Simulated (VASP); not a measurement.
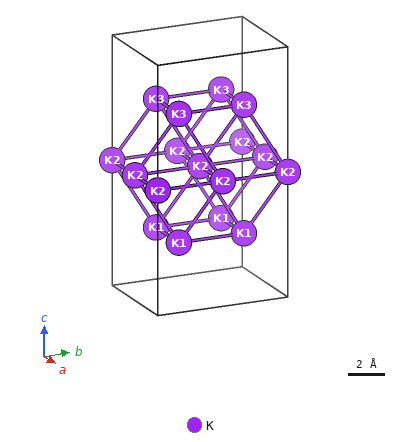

Figure 1. The structure (ball-and-stick view of the 2 × 2 repeat of the cell, with the vacuum cut short, seen slightly off an axis; atoms are numbered from 1 in the order of the input). Near neighbours in the crystal (not all of them lie inside the picture): K has 6 K at 4.53 Å; K has 8 K at 4.53 Å.

Single-point calculation, with input and output: K

The run: single-point calculation of K (slab, 3 atoms in the cell). Method and program: Kohn-Sham DFT of a periodic cell, PBE, VASP PAW PBE potentials, recommended, no spin polarisation (VASP 6.6.1).

The structure derives from an entry of the Crystallography Open Database. It belongs to a series of runs on one base structure; here: scf = ALGO=Normal IMIX=4 AMIX=0.4 BMIX=1.0 MAXMIX=-45 NELMDL=-5 EDIFF=1e-06 NELM=80 empty=2; the (1 1 0) slab of K, cut from the database cell, not relaxed.

## INCAR
```
PREC = Accurate
ENCUT = 520
EDIFF = 1E-6
ISMEAR = 0
SIGMA = 0.05
LREAL = False
LASPH = True
NELM = 80
ALGO = Normal
ISIF = 2
LWAVE = False
LCHARG = False
LDIPOL = True
IDIPOL = 3
DIPOL = 0.5 0.5 0.500
GGA = PE
IMIX = 4
AMIX = 0.4
BMIX = 1.0
MAXMIX = -45
NELMDL = -5
NBANDS = 16
```

## KPOINTS
```
regular mesh
0
Gamma
  4 4 1
```

## POSCAR
```
K
1.0
    4.5345090142      0.0000000000      0.0000000000
   -1.5115030047      4.2751760977      0.0000000000
    0.0000000000      0.0000000000     22.4048222126
K
3
Direct
    0.5000000000      0.5000000000      0.3347493646
    0.0000000000      0.0000000000      0.5000000000
    0.5000000000      0.5000000000      0.6652506354
```

Hardware: 1 thread of Intel Xeon (Granite Rapids), 64 GiB of memory available, shared host.

Launched with:
```bash
cat potpaw_PBE.64/K_sv/POTCAR > POTCAR
mpirun -np 1 vasp_std > vasp.out
```

## OSZICAR
```
N       E                     dE             d eps       ncg     rms          rms(c)
DAV:   1     0.197468160361E+03    0.19747E+03   -0.10706E+04   280   0.118E+03
DAV:   2     0.176758793711E+02   -0.17979E+03   -0.17704E+03   256   0.307E+02
DAV:   3    -0.195104404115E+01   -0.19627E+02   -0.19618E+02   336   0.804E+01
DAV:   4    -0.294182235722E+01   -0.99078E+00   -0.99012E+00   336   0.184E+01
DAV:   5    -0.296574507041E+01   -0.23923E-01   -0.23919E-01   352   0.276E+00    0.389E+00
DAV:   6    -0.279623534087E+01    0.16951E+00   -0.54200E-01   264   0.233E+00    0.214E+00
DAV:   7    -0.277810965509E+01    0.18126E-01   -0.13343E-01   296   0.103E+00    0.709E-01
DAV:   8    -0.277609062315E+01    0.20190E-02   -0.24585E-02   272   0.670E-01    0.258E-01
DAV:   9    -0.277586112746E+01    0.22950E-03   -0.35754E-03   264   0.260E-01    0.126E-01
DAV:  10    -0.277651901840E+01   -0.65789E-03   -0.63424E-04   272   0.159E-01    0.433E-02
DAV:  11    -0.277680974407E+01   -0.29073E-03   -0.64901E-04   272   0.103E-01    0.185E-02
DAV:  12    -0.277683784166E+01   -0.28098E-04   -0.20626E-04   240   0.645E-02    0.144E-02
DAV:  13    -0.277682232187E+01    0.15520E-04   -0.54413E-05   256   0.294E-02    0.756E-03
DAV:  14    -0.277679133988E+01    0.30982E-04   -0.29978E-05   232   0.233E-02    0.455E-03
DAV:  15    -0.277682425234E+01   -0.32912E-04   -0.13631E-05   240   0.930E-03    0.394E-03
DAV:  16    -0.277687037091E+01   -0.46119E-04   -0.15460E-05   232   0.168E-02    0.260E-03
DAV:  17    -0.277689734620E+01   -0.26975E-04   -0.10639E-05   200   0.104E-02    0.117E-03
DAV:  18    -0.277690840570E+01   -0.11060E-04   -0.68662E-06   168   0.727E-03    0.558E-04
DAV:  19    -0.277690940424E+01   -0.99854E-06   -0.16208E-06   168   0.379E-03
   1 F= -.27769094E+01 E0= -.27713133E+01  d E =-.111923E-01
```

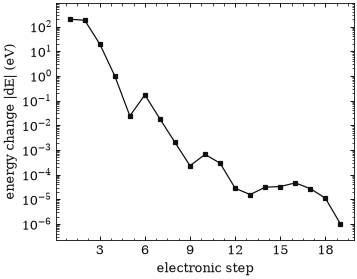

Figure 2. Convergence of the self-consistent field: energy change |dE| against the electronic step. It takes 19 electronic steps. The density is held fixed in the first few steps, and dE rises again when its update begins.

## Parts of OUTCAR
```
PREC = Accurate
   ENCUT = 520
   EDIFF = 1E-6
   ISMEAR = 0
   LREAL = False
   LASPH = True
   NELM = 80
   ISIF = 2
   GGA = PE
   IMIX = 4
   AMIX = 0.4
   NELMDL = -5

 Found      7 irreducible k-points:

 Following reciprocal coordinates:
            Coordinates               Weight
  0.000000  0.000000  0.000000      1.000000
  0.250000 -0.000000  0.000000      4.000000
  0.500000 -0.000000  0.000000      2.000000
  0.250000  0.250000  0.000000      2.000000
  0.500000  0.250000  0.000000      4.000000
 -0.250000  0.250000  0.000000      2.000000
   k-points           NKPTS =      7   k-points in BZ     NKDIM =      7   number of bands    NBANDS=     16
   number of dos      NEDOS =    301   number of ions     NIONS =      3
   total plane-waves  NPLWV = 217728
   dimension x,y,z NGX =    36 NGY =   36 NGZ =  168
   dimension x,y,z NGXF=    72 NGYF=   72 NGZF=  336
   ions per type =               3
   NGX,Y,Z   is equivalent  to a cutoff of  13.20, 13.20, 12.47 a.u.
   NGXF,Y,Z  is equivalent  to a cutoff of  26.40, 26.40, 24.93 a.u.
 SYSTEM =  unknown system
   PREC   = accura    normal or accurate (medium, high low for compatibility)
   ISTART =      0    job   : 0-new  1-cont  2-samecut
   ICHARG =      2    charge: 1-file 2-atom 10-const
   ISPIN  =      1    spin polarized calculation?
   LNONCOLLINEAR =      F non collinear calculations
   LSORBIT =      F    spin-orbit coupling
   LASPH  =      T    aspherical Exc in radial PAW
   ENCUT  =  520.0 eV  38.22 Ry    6.18 a.u.   8.43  8.43 41.66*2*pi/ulx,y,z
   NELM   =     80;   NELMIN=  2; NELMDL= -5     # of ELM steps
   EDIFF  = 0.1E-05   stopping-criterion for ELM
   LREAL  =      F    real-space projection
   EDIFFG = 0.1E-04   stopping-criterion for IOM
   NSW    =      0    number of steps for IOM
   IBRION =     -1    ionic relax: 0-MD 1-quasi-New 2-CG
   NFREE  =      0    steps in history (QN), initial steepest desc. (CG)
   ISIF   =      2    stress and relaxation
   ISYM   =      2    0-nonsym 1-usesym 2-fastsym
   POTIM  = 0.5000    time-step for ionic-motion
   TEBEG  =    0.0;   TEEND  =   0.0 temperature during run
   PSTRESS=    0.0 pullay stress
   NELECT =      27.0000    total number of electrons
   NUPDOWN=      -1.0000    fix difference up-down
   EMIN   =  10.00;   EMAX   =-10.00  energy-range for DOS
   EFERMI =   0.00;   METHOD = LEGACY
   ISMEAR =     0;   SIGMA  =   0.05  broadening in eV -4-tet -1-fermi 0-gaus
   EFERMI_NEDOS =   21; number of points for ismear=-14 and -15
   IALGO  =     38    algorithm
   IMIX   =      4    mixing-type and parameters
     AMIX     =   0.40;   BMIX     =  1.00
     AMIX_MAG =   1.60;   BMIX_MAG =  1.00
  volume/ion in A,a.u.               =     144.78       977.01
  Fermi-wavevector in a.u.,A,eV,Ry     =   0.648516  1.225518  5.722247  0.420573
  Thomas-Fermi vector in A             =   1.717174
   LORBIT       =      0    0 simple, 1 ext, 2 COOP (PROOUT), +10 PAW based schemes
   GGA     = PE    functional components
   LHFCALC =     F    Hartree Fock is set to
   AEXX    =    0.0000 exact exchange contribution
   IVDW    =     0    specifies the selected vdW correction
   LEPSILON=     F    determine dielectric tensor
   LRPA    =     F    only Hartree local field effects (RPA)
 non-spin polarized calculation
 Gauss-broadening in eV      SIGMA  =   0.05
  energy-cutoff  :      520.00
  volume of cell :      434.34
 maximum number of plane-waves:     11721
 NGX is ok and might be reduce to    36
   NGX = 17   NGY = 17   NGZ = 83

 number of electron      26.9999999 magnetization

 dipolmoment           0.000000      0.000000     -0.000000 electrons x Angstroem

 Free energy of the ion-electron system (eV)
  ---------------------------------------------------
  ext. energy  EPLUGINS =         0.00000000
  ---------------------------------------------------
  free energy    TOTEN  =        -2.77690940 eV

  energy without entropy =       -2.76571715  energy(sigma->0) =       -2.77131328

 E-fermi :  -1.1022     XC(G=0):  -3.4357     alpha+bet : -1.7367

 val. band max:       -1.1315471257   @ k =   0.2500   0.2500   0.0000
 cond. band min:      -1.0909865570   @ k =   0.2500  -0.0000   0.0000
 fundamental gap:      0.0405605686
 Fermi energy:        -1.1022229971

 k-point     1 :       0.0000    0.0000    0.0000
  band No.  band energies     occupation
      1     -33.4731      2.00000
      2     -33.4731      2.00000
      3     -33.2417      2.00000
      4     -16.9722      2.00000
      5     -16.9698      2.00000
      6     -16.9222      2.00000
      7     -16.9219      2.00000
      8     -16.9171      2.00000
      9     -16.9171      2.00000
     10     -16.7209      2.00000
     11     -16.7071      2.00000
     12     -16.6933      2.00000
     13      -3.1394      2.00000
     14      -2.5621      2.00000
     15      -1.6342      2.00000
     16      -0.5214      0.00000

 k-point     2 :       0.2500   -0.0000    0.0000
  band No.  band energies     occupation
      1     -33.4719      2.00000
      2     -33.4719      2.00000
      3     -33.2405      2.00000
      4     -16.9680      2.00000
      5     -16.9675      2.00000
      6     -16.9467      2.00000
      7     -16.9463      2.00000
      8     -16.9204      2.00000
      9     -16.9203      2.00000
     10     -16.7277      2.00000
     11     -16.7183      2.00000
     12     -16.6999      2.00000
     13      -2.5636      2.00000
     14      -2.0009      2.00000
     15      -1.0910      0.75063
     16      -0.1532      0.00000

 k-point     3 :       0.5000   -0.0000    0.0000
  band No.  band energies     occupation
      1     -33.4708      2.00000
      2     -33.4708      2.00000
      3     -33.2394      2.00000
      4     -16.9735      2.00000
      5     -16.9726      2.00000
      6     -16.9653      2.00000
      7     -16.9637      2.00000
      8     -16.9215      2.00000
      9     -16.9210      2.00000
     10     -16.7530      2.00000
     11     -16.7159      2.00000
     12     -16.7014      2.00000
     13      -1.0334      0.05158
     14      -0.9925      0.00191
     15      -0.5938      0.00000
     16      -0.4233      0.00000

 k-point     4 :       0.2500    0.2500    0.0000
  band No.  band energies     occupation
      1     -33.4708      2.00000
      2     -33.4708      2.00000
      3     -33.2394      2.00000
      4     -16.9652      2.00000
      5     -16.9638      2.00000
      6     -16.9477      2.00000
      7     -16.9476      2.00000
      8     -16.9474      2.00000
      9     -16.9460      2.00000
     10     -16.7306      2.00000
     11     -16.7240      2.00000
     12     -16.7159      2.00000
     13      -1.6683      2.00000
     14      -1.1315      1.59313
     15      -0.2741      0.00000
     16       0.4420      0.00000

 k-point     5 :       0.5000    0.2500    0.0000
  band No.  band energies     occupation
      1     -33.4699      2.00000
      2     -33.4699      2.00000
      3     -33.2385      2.00000
      4     -16.9711      2.00000
      5     -16.9709      2.00000
      6     -16.9625      2.00000
      7     -16.9624      2.00000
      8     -16.9405      2.00000
      9     -16.9403      2.00000
     10     -16.7495      2.00000
     11     -16.7227      2.00000
     12     -16.7138      2.00000
     13      -1.1654      1.92607
     14      -0.6542      0.00000
     15      -0.0704      0.00000
     16       0.2418      0.00000

 k-point     6 :      -0.2500    0.2500    0.0000
  band No.  band energies     occupation
      1     -33.4711      2.00000
      2     -33.4710      2.00000
      3     -33.2396      2.00000
      4     -16.9666      2.00000
      5     -16.9648      2.00000
      6     -16.9488      2.00000
      7     -16.9488      2.00000
      8     -16.9354      2.00000
      9     -16.9351      2.00000
     10     -16.7251      2.00000
     11     -16.7204      2.00000
     12     -16.7163      2.00000
     13      -2.3770      2.00000
     14      -1.8184      2.00000
     15      -0.9229      0.00000
     16      -0.0482      0.00000

 [... further k-points ...]

------------------------ aborting loop because EDIFF is reached ----------------------------------------

 vacuum level on the upper side and lower side of the slab       (xc-potential included)        -0.439        -0.439

  FORCE on cell =-STRESS in cart. coord.  units (eV):
  Direction    XX          YY          ZZ          XY          YZ          ZX
  --------------------------------------------------------------------------------------
  -------------------------------------------------------------------------------------
  Total        0.1733881      0.0462866     -0.1140299     -0.1797486      0.0000000      0.0000000
  in kB        0.6395935      0.1707419     -0.4206332     -0.6630562      0.0000000      0.0000000
  external PRESSURE =       0.1299007 kB  Pullay stress =       0.0000000 kB

 VOLUME and BASIS-vectors are now :
 -----------------------------------------------------------------------------
  energy-cutoff  :      520.00
  volume of cell :      434.34
      direct lattice vectors                 reciprocal lattice vectors
     4.534509014  0.000000000  0.000000000     0.220531042  0.077969498  0.000000000
    -1.511503005  4.275176098  0.000000000     0.000000000  0.233908493  0.000000000
     0.000000000  0.000000000 22.404822213     0.000000000  0.000000000  0.044633249

 POSITION                                       TOTAL-FORCE (eV/Angst)
 -----------------------------------------------------------------------------------
      1.51150      2.13759      7.50000         0.000000      0.000000      0.012547
      0.00000      0.00000     11.20241        -0.000000      0.000000     -0.000000
      1.51150      2.13759     14.90482         0.000000     -0.000000     -0.012547
 -----------------------------------------------------------------------------------
    total drift:                                0.000000     -0.000000      0.000000

  FREE ENERGIE OF THE ION-ELECTRON SYSTEM (eV)
  ---------------------------------------------------
  free  energy   TOTEN  =        -2.7769094042 eV

  energy  without entropy=       -2.7657171511  energy(sigma->0) =       -2.77131328

 vacuum level on the upper side and lower side of the slab         0.632         0.632
```

## CONTCAR
```
K
   1.00000000000000
     4.5345090142000002    0.0000000000000000    0.0000000000000000
    -1.5115030047000000    4.2751760977000002    0.0000000000000000
     0.0000000000000000    0.0000000000000000   22.4048222125999992
  K
     3
Direct
     0.5000000000000000    0.5000000000000000    0.3347493646000004
     0.0000000000000000    0.0000000000000000    0.5000000000000000
     0.5000000000000000    0.5000000000000000    0.6652506353999996

  0.00000000E+00  0.00000000E+00  0.00000000E+00
  0.00000000E+00  0.00000000E+00  0.00000000E+00
  0.00000000E+00  0.00000000E+00  0.00000000E+00
```

## Results in brief

- outcome: converged
- electrons treated: 27
- free energy: −2.7769 eV
- Fermi energy: −1.102 eV
- gap on the k-point mesh: none (metallic)
- largest force (length of the vector): 0.013 eV/Å
- wall time: 43 s
- peak memory: 0.48 GiB
